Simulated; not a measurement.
# How the lattice of SrCl₂ takes up heat

SrCl₂, cubic, space group Fm3̄m (No. 225), with a = 7.181 Å. The phonons behind the curve were computed with RPBE from displaced atoms in supercells that cover a 4 × 4 × 4 mesh of wavevectors, at the computed lattice constants.

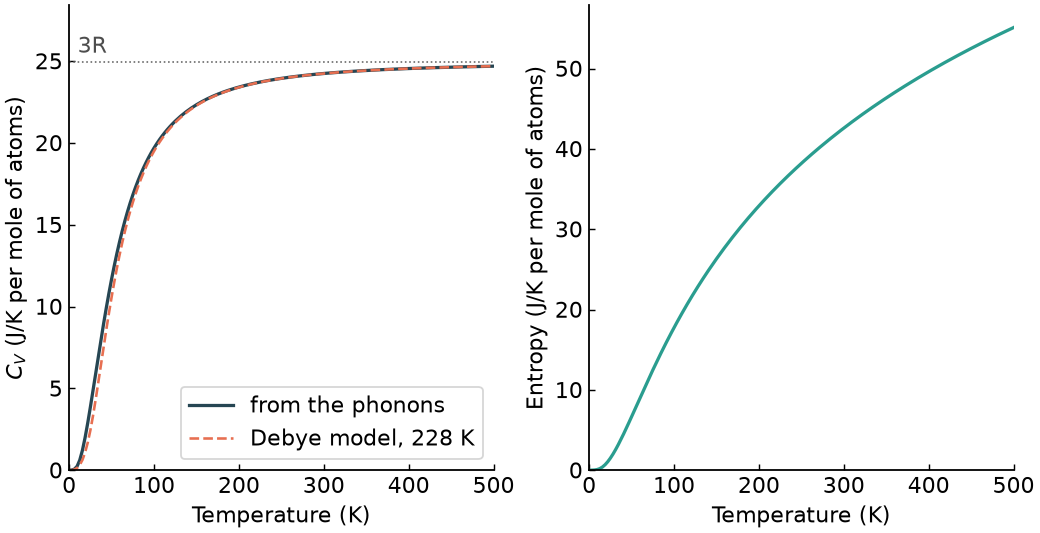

At 300 K the heat capacity is 24.2 J/K per mole of atoms, 97 % of the classical 3R = 24.9. Half of 3R is reached at 53 K and 90 % at 154 K. The highest phonon frequency is 206 cm⁻¹, which corresponds to 297 K: far below that temperature the stiffest modes are hardly excited. The dashed line is a Debye model with 228 K, taken from the second moment of the spectrum. It departs most near 31 K, where it is 1.6 J/K lower than the sum over the computed modes. The vibrational entropy at 300 K is 42.6 J/K per mole of atoms. All of this is harmonic, at constant volume.

Run time: 5.4 min on 4 threads of Arm Neoverse V1, shared host (finite-displacement phonons and thermal conductivity, RPBE, SrCl2, 3 atoms in the unit cell, k-mesh 4×4×4, cutoff 420 eV, q-mesh 4×4×4, third-order supercell 2×2×2, dense mesh 15×15×15).
